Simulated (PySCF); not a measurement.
# The bond of LiI, level by level

What are the lowest state that PBE0 finds, the bond length, vibrational wavenumber and bond energy of LiI, and how much do these hang on the method?

The runs use PySCF 2.14.0; Li def2-SVPD, I def2-SVPD with ECP28, scalar-relativistic core potentials.

1 further run of the same task is left out (it didn't finish).

## 1. Input

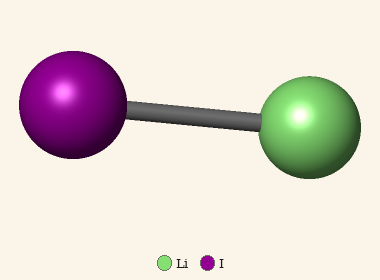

The two atoms at the starting distance (lithium green, iodine purple).

A driver script around PySCF takes these settings:

```
atoms                         : Li, I
charge                        : 0
basis                         : Li def2-SVPD, I def2-SVPD with ECP28
Hamiltonian                   : scalar-relativistic core potentials
basis functions               : 47
electrons treated             : 28
masses in u                   : 7.0160, 126.9045
levels                        : PBE0, PBE, r²SCAN, r²SCANh, LDA, B2PLYP, CAM-B3LYP, HF, MP2, SCS-MP2, CCSD, CCSD(T)
grid                          : 80 radial by 434 angular points
occupations                   : held fixed by the projection of orbital angular momentum
dissociation limit            : Li + I, each in its ground configuration
starting distance in angstrom : 2.595
values of 2S to try           : 0, 2
```

Started as:

```console
$ OMP_NUM_THREADS=1 python dia.py task.json out
```

After this run come: The PBE0 curve of the state that the search chose; PBE (GGA); r²SCAN; r²SCANh (hybrid meta-GGA); LDA (local density); B2PLYP (double hybrid); CAM-B3LYP (range-separated hybrid); RHF; Correlated methods on the Hartree–Fock reference.

Before running it: what results should come out? Wanted: for each run, Re; ωe; De; μ.

The runs gave:

Lowest PBE0 solution found, without spin–orbit coupling: ¹Σ⁺ (singlet), closed shell. The other levels ran on it alone.

```
      level    Re (Å)  ωe (cm⁻¹)  De (eV)  μ (D)
        RHF     2.431        484     2.90  -7.87
    RHF-MP2     2.435        475     3.67    n/a
RHF-SCS-MP2     2.436        474     3.59    n/a
   RHF-CCSD     2.435        475     3.56    n/a
RHF-CCSD(T)     2.437        472     3.59    n/a
        LDA     2.373        497     4.19  -7.01
        PBE     2.399        487     3.76  -7.07
     r²SCAN     2.411        484     3.88  -7.43
    r²SCANh     2.409        486     3.87  -7.46
       PBE0     2.394        495     3.77  -7.29
  CAM-B3LYP     2.382        501     3.78  -7.29
     B2PLYP     2.406        488     3.75  -7.48
   measured  2.391924     498.16      n/a    n/a
```

De is counted to Li + I in their ground configurations. A positive dipole means Li(−)I(+).

Measured values: Huber and Herzberg, Constants of Diatomic Molecules, 1979.

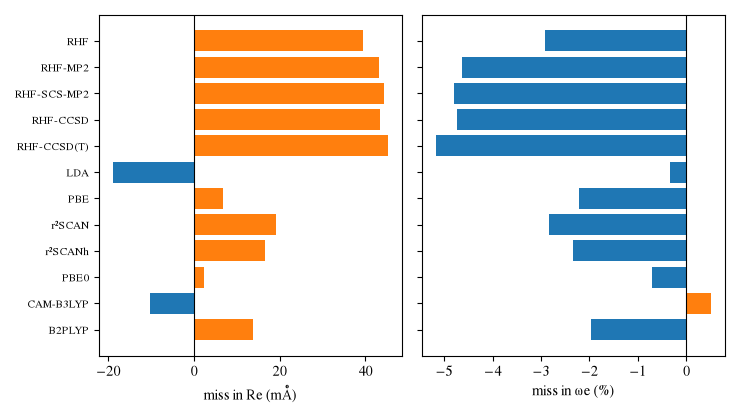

How far each level lies from the measured constants.

In words: Against the measured constants, the bond length is nearest at PBE0 (+2 mÅ) and farthest at RHF-CCSD(T) (+45 mÅ); the wavenumber is nearest at LDA (-0.3 %) and farthest at RHF-CCSD(T) (-5.2 %). In a basis this small the correlated methods are far from their limit, so the ranking is that of method and basis together. Of the levels with a De here, RHF gives the least (2.90 eV) and LDA the most (4.19 eV).

Correlated steps freeze 4 core orbitals. Spin–orbit coupling is left out, which matters for elements this heavy, above all for dissociation energies. B2PLYP dipoles, levels and charges come from its SCF part alone.

**Sources of the measured values.**

From Huber and Herzberg, Constants of Diatomic Molecules, 1979, for the gas: bond length Re 2.39192 Å; harmonic wavenumber ωe 498.16 cm⁻¹.
